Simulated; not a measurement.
# C₂H₄N₂Si: single points with varied inputs

How do the results and run time of C₂H₄N₂Si respond when the settings are drawn wide?

Method: the settings change from run to run; program: unnamed code, Gaussian basis.

### Step 1. The molecule

The structure was relaxed beforehand with PBE0-D4 in a triple-zeta def2 set.

SMILES `N=C1N=C[SiH2]1`, 9 atoms, charge 0, spin multiplicity 1.

Atoms are counted from 1 here; the program's logs count them from 0.

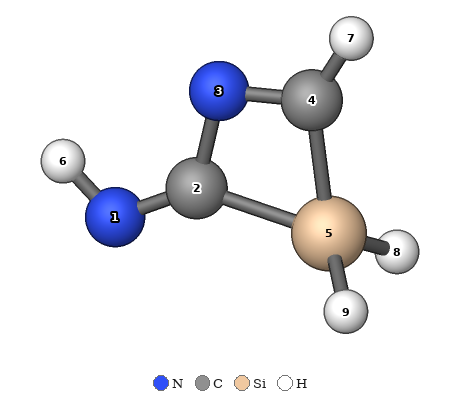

The structure; nitrogen blue, carbon grey, silicon light orange, hydrogen white; atoms are numbered from 1 in the order of the file.

### Step 2. revPBE/cc-pVDZ

Set apart from the defaults: coordinates scaled by 0.92, D3(BJ) with three-body dispersion, high accuracy.

in.yaml reads:

```yaml
crystal:
  periodic: [false, false, false]
  atoms:
    - {symbol: N, position_ang: [-0.128783, 1.904070, 0.492566]}
    - {symbol: C, position_ang: [0.008024, 0.809376, 0.157943]}
    - {symbol: N, position_ang: [0.894783, 0.332420, -0.718651]}
    - {symbol: C, position_ang: [0.649375, -0.829847, -0.728565]}
    - {symbol: Si, position_ang: [-0.647651, -0.789621, 0.425298]}
    - {symbol: H, position_ang: [0.492272, 2.459300, 0.052169]}
    - {symbol: H, position_ang: [1.170533, -1.454839, -1.310976]}
    - {symbol: H, position_ang: [-1.908812, -1.075528, -0.019222]}
    - {symbol: H, position_ang: [-0.448413, -1.398017, 1.633614]}
basis:
  gaussian: {orbitals: cc-pVDZ}
hamiltonian: {xc: {name: revPBE}, dispersion: d3bjatm}
accuracy: high
```

Command:

```
dft run in.yaml --threads 2 --pin off --events-out ev --progress --plain --max-ram 4352MiB
```

The log of the run:

```text
Functional definition: revPBE
  name "revPBE"
  cite "Zhang & Yang, Phys. Rev. Lett. 80, 890 (1998) doi:10.1103/PhysRevLett.80.890"
  cite "Perdew, Burke & Ernzerhof, Phys. Rev. Lett. 77, 3865 (1996) doi:10.1103/PhysRevLett.77.3865"
  parameter kappa = 1.245
  parameter beta = 0.06672455060314922
  exchange = pbe_x(kappa = kappa, mu = beta*pi^2/3)
  correlation = pbe_c(beta = beta)
2222 factors; integrals over basis functions are off by at most 3.6e-9 eV
mean field evaluation 1: about -12979.0331 eV, gradient 6.2e1 eV
mean field evaluation 2: about -12960.7147 eV, gradient 1.0e2 eV
mean field evaluation 4: about -12988.1035 eV, gradient 1.2e1 eV
mean field evaluation 8: about -12988.4315 eV, gradient 2.9e-1 eV
mean field evaluation 16: about -12988.4274 eV, gradient 2.9e-5 eV
mean field -12988.42738078 eV, -477.3159023713 hartree, gradient 2.9e-8 eV, S^2 0.000000; 0 other end points of the search recorded, 0 dependent functions left out
reference -12988.42738495 eV, -477.3159025246 hartree; 22, 22 occupied and 72, 72 virtual orbitals, 2222 factors
Total energy: -12988.94038529 eV, -477.3347549394 hartree
```

Run time: 4 s. Hardware: 2 threads of Arm Neoverse V1, shared host; peak memory 0.43 GiB.

### Step 3. revPBE0/def2-TZVPP

This run has charge -1, multiplicity 2, restricted open-shell orbitals, atoms shaken by 0.15 Å, a point charge of 0.50 e beside it.

in.yaml reads:

```yaml
crystal:
  periodic: [false, false, false]
  atoms:
    - {symbol: N, position_ang: [-0.055453, 2.167497, 0.622459]}
    - {symbol: C, position_ang: [0.079003, 0.880259, 0.337580]}
    - {symbol: N, position_ang: [1.165644, 0.236160, -0.646799]}
    - {symbol: C, position_ang: [0.498307, -1.018790, -0.628741]}
    - {symbol: Si, position_ang: [-0.558933, -0.820498, 0.720816]}
    - {symbol: H, position_ang: [0.647470, 2.941464, 0.239919]}
    - {symbol: H, position_ang: [1.376502, -1.647863, -1.552863]}
    - {symbol: H, position_ang: [-1.851822, -0.990686, -0.041374]}
    - {symbol: H, position_ang: [-0.490577, -1.615901, 1.829695]}
basis:
  gaussian: {orbitals: def2-TZVPP, point_charges: [{charge: 0.50, position_ang: [3.912, 0.565, 0.659]}]}
total_charge: -1
magnetization: {spin_polarized: false, initial_magnetization: 1}
hamiltonian: {xc: {name: revPBE0}}
```

Launched as before.

The log of the run, cut to the lines that bear on the results:

```text
Functional definition: revPBE0
  name "revPBE0"
  cite "Zhang & Yang, Phys. Rev. Lett. 80, 890 (1998) doi:10.1103/PhysRevLett.80.890"
  cite "Adamo & Barone, J. Chem. Phys. 110, 6158 (1999) doi:10.1063/1.478522"
  cite "Perdew, Burke & Ernzerhof, Phys. Rev. Lett. 77, 3865 (1996) doi:10.1103/PhysRevLett.77.3865"
[...]
1197 factors; their error is unknown
[...]
mean field -12991.77828969 eV, -477.4390460024 hartree, gradient 3.0e-5 eV, S^2 0.750000; 4 other end points of the search recorded, 0 dependent functions left out
reference -12991.77832710 eV, -477.4390473774 hartree; 23, 22 occupied and 199, 200 virtual orbitals, 1197 factors
Total energy: -12991.77832710 eV, -477.4390473774 hartree
```

Wall time 14 s (2 threads of Arm Neoverse V1, shared host); peak memory 0.78 GiB.

### Step 4. B3LYP/pcseg-2

This run has charge +1, multiplicity 2, atoms shaken by 0.08 Å, a grid of angular degree 23.

in.yaml reads:

```yaml
crystal:
  periodic: [false, false, false]
  atoms:
    - {symbol: N, position_ang: [-0.010681, 2.070351, 0.475692]}
    - {symbol: C, position_ang: [-0.131114, 0.918234, 0.175305]}
    - {symbol: N, position_ang: [0.871943, 0.293246, -0.870819]}
    - {symbol: C, position_ang: [0.669679, -0.836456, -0.655518]}
    - {symbol: Si, position_ang: [-0.697563, -0.826559, 0.558544]}
    - {symbol: H, position_ang: [0.287622, 2.672286, -0.021689]}
    - {symbol: H, position_ang: [1.259091, -1.586701, -1.442770]}
    - {symbol: H, position_ang: [-1.969360, -1.152592, 0.046230]}
    - {symbol: H, position_ang: [-0.534579, -1.575100, 1.842795]}
basis:
  gaussian: {orbitals: pcseg-2, final_grid: {core_spheres: 8, valence_spheres: 7, degree: 23}}
total_charge: 1
magnetization: {spin_polarized: true, initial_magnetization: 1}
hamiltonian: {xc: {name: B3LYP}}
output: {forces: true}
```

Same command.

The log of the run, cut to the lines that bear on the results:

```text
Functional definition: B3LYP
  name "B3LYP"
  cite "Stephens, Devlin, Chabalowski & Frisch, J. Phys. Chem. 98, 11623 (1994) doi:10.1021/j100096a001"
  cite "Becke, Phys. Rev. A 38, 3098 (1988) doi:10.1103/PhysRevA.38.3098"
  cite "Lee, Yang & Parr, Phys. Rev. B 37, 785 (1988) doi:10.1103/PhysRevB.37.785"
  cite "Vosko, Wilk & Nusair, Can. J. Phys. 58, 1200 (1980) doi:10.1139/p80-159"
[...]
1115 factors; their error is unknown
[...]
mean field -12986.39125675 eV, -477.2410761935 hartree, gradient 2.1e-5 eV, S^2 0.758331; 0 other end points of the search recorded, 0 dependent functions left out
[...]
reference -12986.39154140 eV, -477.2410866541 hartree; 22, 21 occupied and 188, 189 virtual orbitals, 1115 factors
Total energy: -12986.39154140 eV, -477.2410866541 hartree
Atom 0 at    -0.010681     2.070351     0.475692 Å, force    -6.253655    -9.344992     7.965157 eV/Å
Atom 1 at    -0.131114     0.918234     0.175305 Å, force     0.255001     1.929973     1.385406 eV/Å
Atom 2 at     0.871943     0.293246    -0.870819 Å, force     0.600830     6.650057    -1.132965 eV/Å
Atom 3 at     0.669679    -0.836456    -0.655518 Å, force     2.153722   -10.646444    -3.368161 eV/Å
Atom 4 at    -0.697563    -0.826559     0.558544 Å, force    -0.237893    -1.245184     1.797895 eV/Å
Atom 5 at     0.287622     2.672286    -0.021689 Å, force     5.593823    10.753665    -7.830571 eV/Å
Atom 6 at     1.259091    -1.586701    -1.442770 Å, force    -1.353299     1.236262     2.173682 eV/Å
Atom 7 at    -1.969360    -1.152592     0.046230 Å, force    -1.135663     0.005977    -0.854415 eV/Å
Atom 8 at    -0.534579    -1.575100     1.842795 Å, force     0.377134     0.660685    -0.136027 eV/Å
Dipole moment:    -0.042588    -0.267451    -0.068752 e Å
```

Run time: 7 s. Hardware: 2 threads of Arm Neoverse V1, shared host; peak memory 0.53 GiB.

Largest force 14.431 eV/Å, ⟨S²⟩ 0.758.

### Step 5. revPBE0/cc-pVTZ-DK

Options: a point charge of 1.00 e beside it.

in.yaml reads:

```yaml
crystal:
  periodic: [false, false, false]
  atoms:
    - {symbol: N, position_ang: [-0.139981, 2.069642, 0.535398]}
    - {symbol: C, position_ang: [0.008722, 0.879756, 0.171678]}
    - {symbol: N, position_ang: [0.972591, 0.361326, -0.781143]}
    - {symbol: C, position_ang: [0.705842, -0.902007, -0.791918]}
    - {symbol: Si, position_ang: [-0.703969, -0.858284, 0.462280]}
    - {symbol: H, position_ang: [0.535078, 2.673152, 0.056706]}
    - {symbol: H, position_ang: [1.272318, -1.581347, -1.424974]}
    - {symbol: H, position_ang: [-2.074796, -1.169052, -0.020893]}
    - {symbol: H, position_ang: [-0.487406, -1.519584, 1.775667]}
basis:
  gaussian: {orbitals: cc-pVTZ-DK, point_charges: [{charge: 1.00, position_ang: [4.896, -0.007, -0.176]}]}
hamiltonian: {xc: {name: revPBE0}}
output: {forces: true}
```

The command is unchanged.

The log of the run, cut to the lines that bear on the results:

```text
Functional definition: revPBE0
  name "revPBE0"
  cite "Zhang & Yang, Phys. Rev. Lett. 80, 890 (1998) doi:10.1103/PhysRevLett.80.890"
  cite "Adamo & Barone, J. Chem. Phys. 110, 6158 (1999) doi:10.1063/1.478522"
  cite "Perdew, Burke & Ernzerhof, Phys. Rev. Lett. 77, 3865 (1996) doi:10.1103/PhysRevLett.77.3865"
[...]
1229 factors; their error is unknown
[...]
mean field -13011.88305731 eV, -478.1778825849 hartree, gradient 2.1e-5 eV, S^2 0.000000; 0 other end points of the search recorded, 0 dependent functions left out
[...]
reference -13011.88309292 eV, -478.1778838935 hartree; 22, 22 occupied and 188, 188 virtual orbitals, 1229 factors
Total energy: -13011.88309292 eV, -478.1778838935 hartree
Relativity: scalar
Atom 0 at    -0.139981     2.069642     0.535398 Å, force     0.088934     0.121833     0.068289 eV/Å
Atom 1 at     0.008722     0.879756     0.171678 Å, force    -0.159284     0.096073     0.135460 eV/Å
Atom 2 at     0.972591     0.361326    -0.781143 Å, force     0.697196     0.119864    -0.178919 eV/Å
Atom 3 at     0.705842    -0.902007    -0.791918 Å, force     0.057770    -0.231891    -0.087906 eV/Å
Atom 4 at    -0.703969    -0.858284     0.462280 Å, force    -0.557980    -0.177370     0.186365 eV/Å
Atom 5 at     0.535078     2.673152     0.056706 Å, force    -0.081868     0.058493    -0.020488 eV/Å
Atom 6 at     1.272318    -1.581347    -1.424974 Å, force    -0.020400    -0.055336    -0.057964 eV/Å
Atom 7 at    -2.074796    -1.169052    -0.020893 Å, force     0.022384     0.003690    -0.030421 eV/Å
Atom 8 at    -0.487406    -1.519584     1.775667 Å, force     0.095959    -0.006276     0.026147 eV/Å
Dipole moment:    -0.279417    -0.518555    -0.035924 e Å
```

It took 5.5 s on 2 threads of Arm Neoverse V1, shared host; peak memory 0.52 GiB.

Largest force 0.730 eV/Å, dipole 2.83 D.

### Step 6. PBE0-DH/def2-SVPD

Set apart from the defaults: charge +1, multiplicity 2.

in.yaml, as its differences from that of step 5:

```diff
@@ -13,4 +13,5 @@
 basis:
-  gaussian: {orbitals: cc-pVTZ-DK, point_charges: [{charge: 1.00, position_ang: [4.896, -0.007, -0.176]}]}
-hamiltonian: {xc: {name: revPBE0}}
-output: {forces: true}
+  gaussian: {orbitals: def2-SVPD}
+total_charge: 1
+magnetization: {spin_polarized: true, initial_magnetization: 1}
+hamiltonian: {xc: {name: PBE0-DH}}
```

The command is unchanged.

The log of the run, cut to the lines that bear on the results:

```text
Functional definition: PBE0-DH
  name "PBE0-DH"
  cite "Brémond & Adamo, J. Chem. Phys. 135, 024106 (2011) doi:10.1063/1.3604569"
  cite "Perdew, Burke & Ernzerhof, Phys. Rev. Lett. 77, 3865 (1996) doi:10.1103/PhysRevLett.77.3865"
[...]
1342 factors; integrals over basis functions are off by at most 1.1e-3 eV
[...]
mean field -12965.73862387 eV, -476.4821059340 hartree, gradient 5.8e-6 eV, S^2 0.770670; 7 other end points of the search recorded, 0 dependent functions left out
9 core orbitals not correlated: weight in the atoms' cores, before any rotation towards them, 1.000 or more for the frozen orbitals, at most 0.000 for the correlated occupied ones
reference -12965.73864642 eV, -476.4821067625 hartree; 13, 12 occupied and 114, 115 virtual orbitals, 1342 factors
second order -23.80104376 eV of doubles, -0.00000000 eV of singles
Total energy: -12968.71377689 eV, -476.5914407906 hartree
```

Wall time 18 s (2 threads of Arm Neoverse V1, shared host); peak memory 0.44 GiB.

⟨S²⟩ 0.771.

(Continued in part 2 of 2.)
